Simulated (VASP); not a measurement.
# Ni on the Mg site in MgH₂: how the atoms around it move

Ni on the Mg site in MgH₂, a crystal with space group P4₂/mnm: neutral, in a supercell of 72 atoms. The atoms were relaxed with PBEsol in VASP.

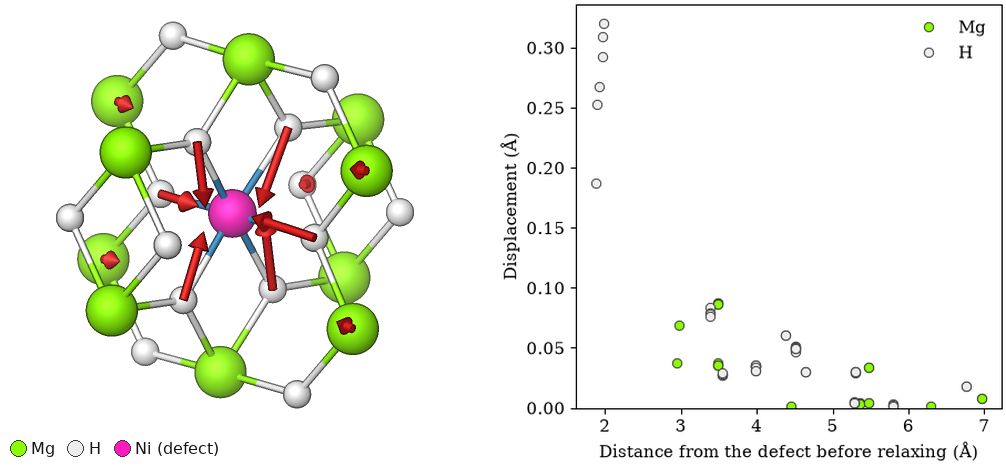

Left: the surroundings of the defect before relaxing, with arrows 5 times as long as the displacements. Right: how far each other atom moves.

The nearest neighbours of the Ni atom are six H. Their distance from it shrinks from 1.94 to 1.68 Å on average. The largest displacement of another atom is 0.32 Å; beyond 4.5 Å, half the shortest distance between a defect and its periodic image, no atom moves by more than 0.06 Å.

The run (VASP, relaxation of atoms, PBEsol, spin-polarised, Mg23NiH48, 72 atoms, k-mesh 2×2×2, cutoff 300 eV) took 17 min on 1 × NVIDIA H100 80GB HBM3 (shared with other runs) with 1 MPI rank × 5 threads of AMD EPYC 7R13 (Zen 3), shared host.
